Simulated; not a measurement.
## BaSnF6 (R-3): V_F, q = −1

Aim: the structure, spin and electronic states of V_F in BaSnF6 (R-3) with charge −1. The model is a cell of 64 host atoms with 1 F taken out.

Method: plane-wave PAW DFT, LDA; relaxation and single points of a defect supercell at fixed charge in a uniform background.

## (1) The starting structure

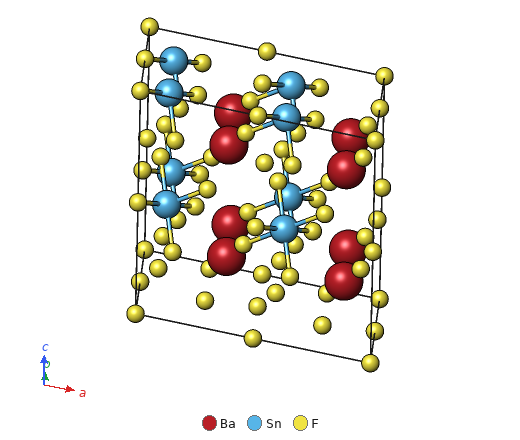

The starting structure, seen slightly off an axis (barium red, tin blue, fluorine yellow). Bonds to atoms that aren't drawn are left out. Some periodic images of atoms are drawn too.

The cell holds 63 atoms: 8 Ba, 8 Sn and 47 F. Cell: a = 9.621 Å, b = 9.621 Å, c = 9.621 Å, α = 97.2°, β = 97.2°, γ = 97.2°. It derives from BaSnF6 (space group R-3). Nearest the centre at fractional (0.634, 0.577, 0.283): Sn50 at 1.97 Å, F51 at 2.66 Å, F55 at 2.66 Å, Ba56 at 2.72 Å, F38 at 2.72 Å, F21 at 2.72 Å, F7 at 2.77 Å, Ba49 at 2.83 Å. The cell carries charge −1.

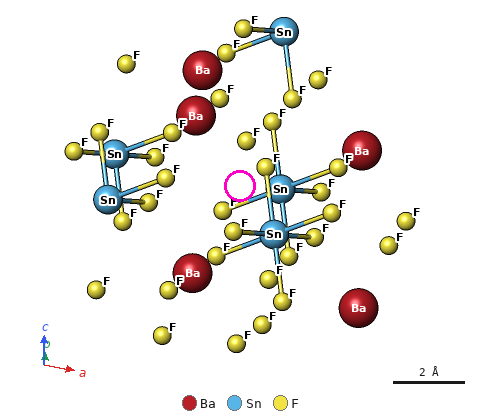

The atoms within 5 Å of the centre. A ring marks the centre wherever it is empty. Bonds to atoms that aren't drawn are left out.

Screening for the image-charge correction: ε∞ = (2.53, 2.53, 2.65), ε0 = (8.72, 8.72, 8.58), computed on the host (DFPT, LDA).

The cell's shortest repeat is 9.6 Å.

## (2) Geometry, LDA

Each atom starts 0.03 Å or so off its site in a random direction. Forces are taken at the zone centre alone. The cell holds 1 electron more than the neutral one, with a uniform background that keeps it neutral on the whole.

qm1.relax/input.yaml reads:

```yaml
crystal:
  lattice:
    - [7.21726092, 4.1668875, 4.80695195]
    - [-7.21726092, 4.1668875, 4.80695195]
    - [0.0, -8.3337751, 4.80695187]
  atoms:
    - { symbol: Ba, position: [0.0, 0.0, 0.0] }
    - { symbol: Sn, position: [0.25, 0.25, 0.25] }
    - { symbol: F, position: [0.13394895, 0.07730371, 0.28328104] }
    - { symbol: F, position: [0.28328104, 0.13394895, 0.07730371] }
    - { symbol: F, position: [0.42269629, 0.21671896, 0.36605105] }
    - { symbol: F, position: [0.21671896, 0.36605105, 0.42269629] }
    - { symbol: F, position: [0.36605105, 0.42269629, 0.21671896] }
    - { symbol: F, position: [0.07730371, 0.28328104, 0.13394895] }
    - { symbol: Ba, position: [0.0, 0.0, 0.5] }
    - { symbol: Sn, position: [0.25, 0.25, 0.75] }
    - { symbol: F, position: [0.13394895, 0.07730371, 0.78328104] }
    - { symbol: F, position: [0.28328104, 0.13394895, 0.57730371] }
    - { symbol: F, position: [0.42269629, 0.21671896, 0.86605105] }
    - { symbol: F, position: [0.21671896, 0.36605105, 0.92269629] }
    - { symbol: F, position: [0.36605105, 0.42269629, 0.71671896] }
    - { symbol: F, position: [0.07730371, 0.28328104, 0.63394895] }
    - { symbol: Ba, position: [0.0, 0.5, 0.0] }
    - { symbol: Sn, position: [0.25, 0.75, 0.25] }
    - { symbol: F, position: [0.13394895, 0.57730371, 0.28328104] }
    - { symbol: F, position: [0.28328104, 0.63394895, 0.07730371] }
    - { symbol: F, position: [0.42269629, 0.71671896, 0.36605105] }
    - { symbol: F, position: [0.21671896, 0.86605105, 0.42269629] }
    - { symbol: F, position: [0.36605105, 0.92269629, 0.21671896] }
    - { symbol: F, position: [0.07730371, 0.78328104, 0.13394895] }
    - { symbol: Ba, position: [0.0, 0.5, 0.5] }
    - { symbol: Sn, position: [0.25, 0.75, 0.75] }
    - { symbol: F, position: [0.13394895, 0.57730371, 0.78328104] }
    - { symbol: F, position: [0.28328104, 0.63394895, 0.57730371] }
    - { symbol: F, position: [0.42269629, 0.71671896, 0.86605105] }
    - { symbol: F, position: [0.21671896, 0.86605105, 0.92269629] }
    - { symbol: F, position: [0.36605105, 0.92269629, 0.71671896] }
    - { symbol: F, position: [0.07730371, 0.78328104, 0.63394895] }
    - { symbol: Ba, position: [0.5, 0.0, 0.0] }
    - { symbol: Sn, position: [0.75, 0.25, 0.25] }
    - { symbol: F, position: [0.63394895, 0.07730371, 0.28328104] }
    - { symbol: F, position: [0.78328104, 0.13394895, 0.07730371] }
    - { symbol: F, position: [0.92269629, 0.21671896, 0.36605105] }
    - { symbol: F, position: [0.71671896, 0.36605105, 0.42269629] }
    - { symbol: F, position: [0.86605105, 0.42269629, 0.21671896] }
    - { symbol: F, position: [0.57730371, 0.28328104, 0.13394895] }
    - { symbol: Ba, position: [0.5, 0.0, 0.5] }
    - { symbol: Sn, position: [0.75, 0.25, 0.75] }
    - { symbol: F, position: [0.63394895, 0.07730371, 0.78328104] }
    - { symbol: F, position: [0.78328104, 0.13394895, 0.57730371] }
    - { symbol: F, position: [0.92269629, 0.21671896, 0.86605105] }
    - { symbol: F, position: [0.71671896, 0.36605105, 0.92269629] }
    - { symbol: F, position: [0.86605105, 0.42269629, 0.71671896] }
    - { symbol: F, position: [0.57730371, 0.28328104, 0.63394895] }
    - { symbol: Ba, position: [0.5, 0.5, 0.0] }
    - { symbol: Sn, position: [0.75, 0.75, 0.25] }
    - { symbol: F, position: [0.78328104, 0.63394895, 0.07730371] }
    - { symbol: F, position: [0.92269629, 0.71671896, 0.36605105] }
    - { symbol: F, position: [0.71671896, 0.86605105, 0.42269629] }
    - { symbol: F, position: [0.86605105, 0.92269629, 0.21671896] }
    - { symbol: F, position: [0.57730371, 0.78328104, 0.13394895] }
    - { symbol: Ba, position: [0.5, 0.5, 0.5] }
    - { symbol: Sn, position: [0.75, 0.75, 0.75] }
    - { symbol: F, position: [0.63394895, 0.57730371, 0.78328104] }
    - { symbol: F, position: [0.78328104, 0.63394895, 0.57730371] }
    - { symbol: F, position: [0.92269629, 0.71671896, 0.86605105] }
    - { symbol: F, position: [0.71671896, 0.86605105, 0.92269629] }
    - { symbol: F, position: [0.86605105, 0.92269629, 0.71671896] }
    - { symbol: F, position: [0.57730371, 0.78328104, 0.63394895] }
  host:
    repeats: [2, 2, 2]
    atoms:
      - { symbol: Ba, position: [0.0, 0.0, 0.0] }
      - { symbol: Sn, position: [0.5, 0.5, 0.5] }
      # ... 6 more atoms of the perfect host
total_charge: -1
basis:
  ecutwfc: 420
  xc_grid: 2
hamiltonian:
  xc: lda
kpoints:
  mp_grid: { grid: [1, 1, 1] }
scf:
  occupations: { method: fixed }
  max_iter: 60
output:
  forces: true
  charged_corrections:
    epsilon: [2.53, 2.53, 2.65]
    static_epsilon: [8.72, 8.72, 8.58]
    defect_position: [0.635119, 0.58194, 0.284689]
relax:
  f_tol: 0.02
  max_steps: 80
  random_displacement: { amplitude: 0.03, seed: 2699 }
checkpoint:
  write: "../qm1.relax.run"
  compress: false
  write_wavefunctions: true
  write_every: 100000
```

Command:

```console
> dft run input.yaml --threads 4 --pin off --max-ram 6594MiB --backend cpu --events-out ev --progress --plain --runs-dir out
```

Numbers of over 12 decimals in the logs are rounded to 6 here.

What it wrote:

```text
[... repeated set-up lines and file paths are left out, and long positions are rounded to six places ...]
Engine: dft, aarch64-unknown-linux-gnu
Pseudopotentials: kind: paw
Pseudopotential: Ba, paw, valence charge 10, recommended cutoff 420 eV (normal), Ba.paw
Pseudopotential: Sn, paw, valence charge 14, recommended cutoff 420 eV (normal), Sn.paw
Pseudopotential: F, paw, valence charge 7, recommended cutoff 420 eV (normal), F.paw
Functional definition: SPW92
  exchange = slater_x
  correlation = pw_c
Crystal: 63 atoms, lattice volume = 867.372 Å³
Basis set: ecut = 420 eV, 16907 PW (Γ), exchange–correlation on 144×144×144 points (8 copies of the dense FFT grid, shifted against one another)
Bands: 324, of which v1, the nominal top of the filled ones, is band 261 counted from 1 (260 counted from 0)
Symmetry: 1 space group operations
k-points: 1
Non-local potential: Ba, projectors of the file, l = 0: 3, l = 1: 2, l = 2: 2, l = 3: 2
Non-local potential: Sn, projectors of the file, l = 0: 2, l = 1: 2, l = 2: 2, l = 3: 2
Non-local potential: F, projectors of the file, l = 0: 2, l = 1: 2, l = 2: 1
PAW form: soft (Blöchl's): semilocal exchange-correlation on the pseudo side does not see the compensation charge
PAW frozen core: Ba, regenerated for the run's functional, and the local potential with it (the file was generated under x = pbe(κ = 0.804, μ = 0.219515), c = pbe(β = 0.066725))
PAW frozen core: Sn, regenerated for the run's functional, and the local potential with it (the file was generated under x = pbe(κ = 0.804, μ = 0.219515), c = pbe(β = 0.066725))
PAW frozen core: F, regenerated for the run's functional, and the local potential with it (the file was generated under x = pbe(κ = 0.804, μ = 0.219515), c = pbe(β = 0.066725))
PAW one-centre angular grid: Ba, 194 points (default); XC on 64 Gauss nodes
PAW one-centre angular grid: Sn, 590 points (default); XC on 64 Gauss nodes
PAW one-centre angular grid: F, 110 points (default); XC on 64 Gauss nodes
Initial density: superposition of atomic densities (neutral atoms scaled as one to the charged cell's electrons: chi_scale 0, normalization atom), corrected by the library's trained network
Initial wavefunctions: pseudopotential atomic-orbital guess
Functional: x = slater, c = lda
SCF iter   1: F=—  HF=-130635.385481 eV  |F-HF|=—  |Δ(HF+E_count)|=         —  Δρ=2.93e-2  dr2=8.78e0  ethr=1.77e-3  ⟨swp⟩=5.0  Hψ=1227  notcnv=0  defer=60
preconditioner: auto → Resta (q_TF=auto, 2.507 Å⁻¹)  ε∞=3.4  [insulator: Δε(μ)=1.948 eV  Ē_g=18.635 eV  n_scr=212 (ndim 8)  ℏωp=28.8 eV  f_vac=0.043  ε∞_Penn≈3.4]
SCF iter   2: F=—  HF=-130633.063270 eV  |F-HF|=—  |Δ(HF+E_count)|=    2.32e0  Δρ=8.65e-3  dr2=5.51e-1  ethr=1.68e-3  ⟨swp⟩=3.0  Hψ=526  notcnv=0  defer=56
SCF iter   3: F=—  HF=-130632.932822 eV  |F-HF|=—  |Δ(HF+E_count)|=   1.30e-1  Δρ=3.05e-3  dr2=7.32e-2  ethr=1.05e-4  ⟨swp⟩=3.0  Hψ=522  notcnv=0  defer=61
SCF iter   4: F=—  HF=-130632.913670 eV  |F-HF|=—  |Δ(HF+E_count)|=   1.92e-2  Δρ=1.22e-3  dr2=1.48e-2  ethr=1.40e-5  ⟨swp⟩=3.0  Hψ=495  notcnv=0  defer=61
SCF iter   5: F=—  HF=-130632.911761 eV  |F-HF|=—  |Δ(HF+E_count)|=   1.91e-3  Δρ=6.72e-4  dr2=5.22e-3  ethr=2.84e-6  ⟨swp⟩=2.0  Hψ=434  notcnv=0  defer=61
SCF iter   6: F=—  HF=-130632.912941 eV  |F-HF|=—  |Δ(HF+E_count)|=   1.18e-3  Δρ=3.45e-4  dr2=1.53e-3  ethr=1.00e-6  ⟨swp⟩=2.0  Hψ=493  notcnv=0  defer=56
SCF iter   7: F=—  HF=-130632.912782 eV  |F-HF|=—  |Δ(HF+E_count)|=   1.58e-4  Δρ=1.05e-4  dr2=1.22e-4  ethr=2.92e-7  ⟨swp⟩=2.0  Hψ=476  notcnv=0  defer=56
SCF iter   8: F=—  HF=-130632.912778 eV  |F-HF|=—  |Δ(HF+E_count)|=   3.92e-6  Δρ=4.52e-5  dr2=1.33e-5  ethr=2.34e-8  ⟨swp⟩=2.0  Hψ=491  notcnv=0  defer=56
SCF iter   9: F=-130632.912777 eV  HF=-130632.912777 eV  |F-HF|=7.53e-8  |Δ(HF+E_count)|=   1.69e-6  Δρ=8.33e-6  dr2=8.05e-7  ethr=1.92e-9  ⟨swp⟩=4.0  Hψ=1079  notcnv=0
SCF 1 converged in 9 iterations: F = -130632.912777 eV  dr2 = 8.05e-7
  greatest PAW one-centre occupation: 0.999 electrons in one spin orbital (limit 2), on the Sn atom at site 9 (counted from 0), in its partial waves of l = 2
relax step   1: F+E_penalty+E_count = -130632.91277650 eV  Δ(F+E_penalty+E_count) = +0.000e0 eV  max|allowed force component| = 2.111e0 eV/Å  Δτ_max = 0.0000 Å  (9 SCF iters, dr2 threshold 1.00e-5 eV, accepted)
[... the SCF cycles and remarks between the steps are left out from here to the last step ...]
relax step   2: F+E_penalty+E_count = -130633.92644459 eV  Δ(F+E_penalty+E_count) = -1.014e0 eV  max|allowed force component| = 1.929e0 eV/Å  Δτ_max = 0.1949 Å  (7 SCF iters, dr2 threshold 1.00e-4 eV, accepted)
relax step   3: F+E_penalty+E_count = -130634.64040661 eV  Δ(F+E_penalty+E_count) = -7.140e-1 eV  max|allowed force component| = 6.134e-1 eV/Å  Δτ_max = 0.1948 Å  (6 SCF iters, dr2 threshold 1.00e-4 eV, accepted)
relax step   4: F+E_penalty+E_count = -130634.76026629 eV  Δ(F+E_penalty+E_count) = -1.199e-1 eV  max|allowed force component| = 2.603e-1 eV/Å  Δτ_max = 0.0742 Å  (6 SCF iters, dr2 threshold 3.80e-5 eV, accepted)
relax step   5: F+E_penalty+E_count = -130634.54633201 eV  Δ(F+E_penalty+E_count) = +2.139e-1 eV  max|allowed force component| = 4.157e-1 eV/Å  Δτ_max = 0.1923 Å  (8 SCF iters, dr2 threshold 6.85e-6 eV, rejected (line search))
relax step   6: F+E_penalty+E_count = -130634.78945893 eV  Δ(F+E_penalty+E_count) = -2.919e-2 eV  max|allowed force component| = 1.223e-1 eV/Å  Δτ_max = 0.0492 Å  (9 SCF iters, accepted)
relax step   7: F+E_penalty+E_count = -130634.79147247 eV  Δ(F+E_penalty+E_count) = -2.014e-3 eV  max|allowed force component| = 3.799e-2 eV/Å  Δτ_max = 0.0174 Å  (5 SCF iters, dr2 threshold 2.69e-6 eV, accepted)
SCF iter   1: F=—  HF=-130634.792058 eV  |F-HF|=—  |Δ(HF+E_count)|=         —  Δρ=8.93e-4  dr2=3.46e-3  ethr=1.04e-5  ⟨swp⟩=5.0  Hψ=678  notcnv=0  defer=61
SCF iter   2: F=—  HF=-130634.791036 eV  |F-HF|=—  |Δ(HF+E_count)|=   1.02e-3  Δρ=3.96e-4  dr2=6.32e-4  ethr=6.63e-7  ⟨swp⟩=2.0  Hψ=536  notcnv=0  defer=60
SCF iter   3: F=—  HF=-130634.790889 eV  |F-HF|=—  |Δ(HF+E_count)|=   1.47e-4  Δρ=1.06e-4  dr2=6.73e-5  ethr=1.21e-7  ⟨swp⟩=2.0  Hψ=509  notcnv=0  defer=56
SCF iter   4: F=—  HF=-130634.792432 eV  |F-HF|=—  |Δ(HF+E_count)|=   1.54e-3  Δρ=3.78e-5  dr2=8.07e-6  ethr=1.29e-8  ⟨swp⟩=2.0  Hψ=479  notcnv=0  defer=56
SCF iter   5: F=—  HF=-130634.792431 eV  |F-HF|=—  |Δ(HF+E_count)|=   1.38e-6  Δρ=8.44e-6  dr2=6.79e-7  ethr=1.55e-9  ⟨swp⟩=2.0  Hψ=522  notcnv=0  defer=56
SCF iter   6: F=—  HF=-130634.792431 eV  |F-HF|=—  |Δ(HF+E_count)|=   1.22e-7  Δρ=4.19e-6  dr2=1.05e-7  ethr=1.92e-11  ⟨swp⟩=5.0  Hψ=1249  notcnv=0
SCF iter   7: F=-130634.792431 eV  HF=-130634.792431 eV  |F-HF|=4.74e-9  |Δ(HF+E_count)|=   1.65e-8  Δρ=1.56e-6  dr2=1.33e-8  ethr=1.92e-11  ⟨swp⟩=4.0  Hψ=981  notcnv=0
SCF 8 converged in 7 iterations: F = -130634.792431 eV  dr2 = 1.33e-8
relax step   8: F+E_penalty+E_count = -130634.79243080 eV  Δ(F+E_penalty+E_count) = -9.583e-4 eV  max|allowed force component| = 1.247e-2 eV/Å  Δτ_max = 0.0124 Å  (7 SCF iters, accepted)
NSCF: frozen V_eff on 1 k-points
the band table was solved once a step of the walk had ended and its energy, with any forces and stress, was formed, with the checks that follow a solve (1443 applications of the Hamiltonian). They found nothing against the state; [...]
SCF converged after 7 iterations
Free energy (F): -130634.792431 eV
Harris-Foulkes:  -130634.792431 eV  (|F-HF|=4.74e-9)
Internal energy: -130634.792431 eV  (E = F + TS)
E sigma→0 (E₀):  -130634.792431 eV
Fermi energy:    7.139622 eV
--- Per-component energies (eV) ---
  E_band       = -2464.018853
  E_kinetic    = 12545.809357
  E_local      = -37761.183405  (includes V_loc(G=0)·N_el)
  E_nonlocal   = 3843.477404
  E_hartree    = 15985.943120
  E_xc         = -8023.672255
  E_vxc        = -6616.721864  (∫ρ·V_xc dr)
  E_paw        = -81329.353089  (= ΣΔE_a)
  E_vpaw       = -6447.381631  (= ΣTr[D̂ρ^β])
  E_aug_tail   = 0.094875  (compensation charges beyond the density's cutoff)
  E_ewald      = -35906.890579
  E_core_change = 10.982141  (= ΣΔE_core)
  E_smearing   = -0.000000  (= −TS)
  E_closure    = -0.000000  (closes the sum)
  E_deformation_potential = -15.426569  (in the stress; not in F)
  Σ components = -130634.792431   (vs F -130634.792431, Δ=0.00e0)
--- Forces (eV/Å), atoms counted from 1 ---
  atom   1  Ba    -0.00164874     0.00223799     0.00094067
  atom   2  Sn    -0.00084537     0.00025906    -0.00028720
  [... 4 atoms left out ...]
  atom   7  F      0.00017366    -0.00149785    -0.00221235
  [... 13 atoms left out ...]
  atom  21  F      0.00280371    -0.00201550    -0.00150873
  [... 16 atoms left out ...]
  atom  38  F     -0.00027269     0.00006944    -0.00079307
  [... 10 atoms left out ...]
  atom  49  Ba    -0.00011402     0.00091289     0.00532019
  atom  50  Sn     0.00657032    -0.00724922     0.00539658
  atom  51  F     -0.00354302     0.00389124    -0.00000817
  atom  52  F     -0.00554568    -0.00116806    -0.00018373
  atom  53  F      0.00600826     0.00626194    -0.00055135
  [... 1 atom left out ...]
  atom  55  F     -0.00250466     0.00307520    -0.00634473
  atom  56  Ba    -0.00305579     0.00241636     0.00029496
  [... 7 atoms left out ...]
  max |Σ_I F_I| component: 6.26e-5 eV/Å
--- Charged-cell corrections in eV (Makov–Payne, q = -1.000 e, ε = [8.720, 8.720, 8.580]) ---
  F (periodic)     = -130634.792431  (uncorrected; the corrections below are reported, never added to it)
  E_corr1          = +0.247676  (monopole, q²α_M/2ε̄L, of the cell on which ε is isotropic)
  F Makov-Payne    = -130634.544755  (F + E_corr1; no measured alignment; for a localised charge, not one spread in a band: unchecked)
  no potential alignment in this run, which stands beside a crystal: run the host's input off dft write-host-input, and read the two finished runs by dft place-levels (neither reads a slab, a wire or a sheet, whose cell leaves a vacuum)
--- Band table (eV) ---
  k-point 0: bands = ["-19.0346", "-18.8922", "-18.8193", "-18.7802", [... 316 left out ...] "15.5955", "15.6716", "15.6928", "15.7387"]
--- Relaxed structure (8 steps of the walk, 7 accepted, 0 SCFs on fresh bases) ---
  F+E_penalty+E_count = -130634.79243080 eV   max|allowed force component| = 1.247e-2 eV/Å
  atoms:
    - { symbol: Ba, position: [-0.007219, -0.007350, 0.009873] }
    - { symbol: Sn, position: [0.251764, 0.252421, 0.248348] }
    [... 4 atoms left out ...]
    - { symbol: F, position: [0.373478, 0.424526, 0.219565] }
    [... 13 atoms left out ...]
    - { symbol: F, position: [0.428279, 0.707899, 0.362101] }
    [... 16 atoms left out ...]
    - { symbol: F, position: [0.712125, 0.378208, 0.416017] }
    [... 10 atoms left out ...]
    - { symbol: Ba, position: [0.504738, 0.508505, -0.007480] }
    - { symbol: Sn, position: [0.734138, 0.718036, 0.266709] }
    - { symbol: F, position: [0.778960, 0.623256, 0.059034] }
    - { symbol: F, position: [0.947181, 0.721642, 0.377836] }
    - { symbol: F, position: [0.722870, 0.885277, 0.438176] }
    [... 1 atom left out ...]
    - { symbol: F, position: [0.563625, 0.777134, 0.119930] }
    - { symbol: Ba, position: [0.494899, 0.497722, 0.507373] }
    [... 7 atoms left out ...]
```

Run time: 56 s. Hardware: 4 threads of Arm Neoverse V1, shared host; peak memory 1.2 GiB; 3.5 min of CPU time.

The steps of the relaxation:

| step | energy less that of the first step (eV) | largest force component (eV/Å) |
| --- | --- | --- |
| 1 | 0.0000 | 2.1107 |
| 2 | -1.0137 | 1.9291 |
| 3 | -1.7276 | 0.6134 |
| 4 | -1.8475 | 0.2603 |
| 5 | -1.6336 | 0.4157 |
| 6 | -1.8767 | 0.1223 |
| 7 | -1.8787 | 0.0380 |
| 8 | -1.8797 | 0.0125 |

Relaxation step 5 was tried and not accepted.

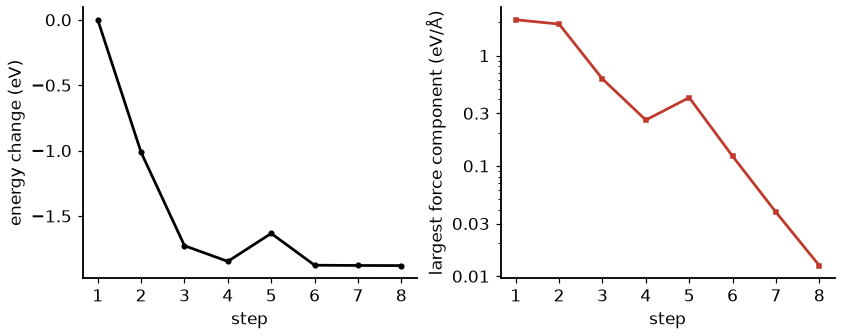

Energy and largest force along the relaxation.

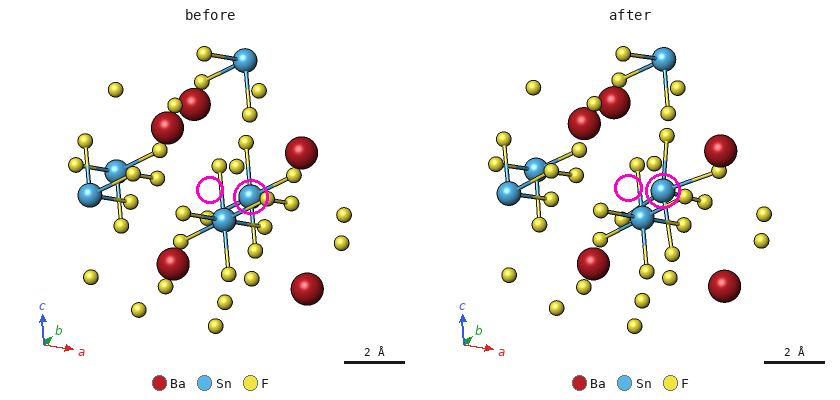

Before and after: the atoms that start within 5 Å of the centre. Sn50, which moves most, is ringed if it is among them. A ring with no atom in it marks the empty centre. Bonds to atoms that aren't drawn are left out.

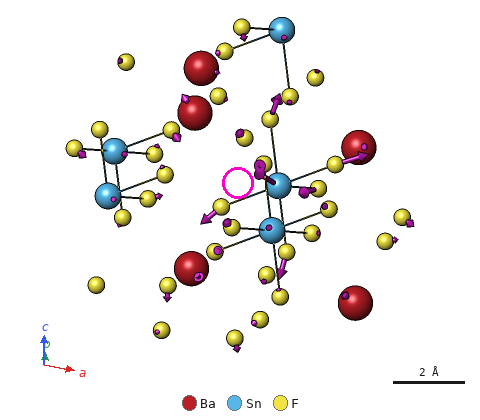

Displacements in the relaxation from the typed sites near the centre, exaggerated, the mean shift taken out; the longest in the cell stands for 0.39 Å. A ring marks the centre wherever it is empty. Bonds to atoms that aren't drawn are left out.

The atoms that moved most (Å, from the sites as typed, ahead of the random displacement, the mean shift of all atoms taken out):

```csv
atom,dx,dy,dz,length
Sn50,0.113,-0.339,-0.148,0.387
F54,0.076,-0.156,-0.185,0.253
F52,0.138,0.024,0.199,0.244
F53,-0.098,-0.024,0.198,0.222
F51,0.042,0.089,-0.159,0.187
F55,-0.058,0.034,-0.161,0.175
Ba9,0.007,0.031,-0.160,0.163
F38,-0.124,0.087,0.006,0.152
```

The largest force component ends at 0.0125 eV/Å, within the tolerance of 0.02 eV/Å. The energy fell by 1.88 eV, counted from the randomly displaced start.

Neighbours of the ideal centre at the end:

```csv
atom,distance (Å)
Sn50,1.598
F38,2.569
F21,2.614
F7,2.698
F55,2.728
F51,2.763
Ba56,2.812
Ba49,2.875
F40,2.893
F59,2.934
```

[end of part 1 of 2]

[Logs are printed without paths, hosts, clocks, repeated set-up lines and the standing remarks that a program may print on its own settings, such as how far it seeks lower states.]

[Hosts, paths, dates, database ids (printed as entryN), source tags and the programs' standing remarks are cut or masked in the printed files.]

[A defect's name tells the site on which it was built; relaxed atoms can leave that site.]

[For some hosts the program warned that the k-mesh of the response run may be too coarse for force constants and the static dielectric constant; such warnings are not shown here.]
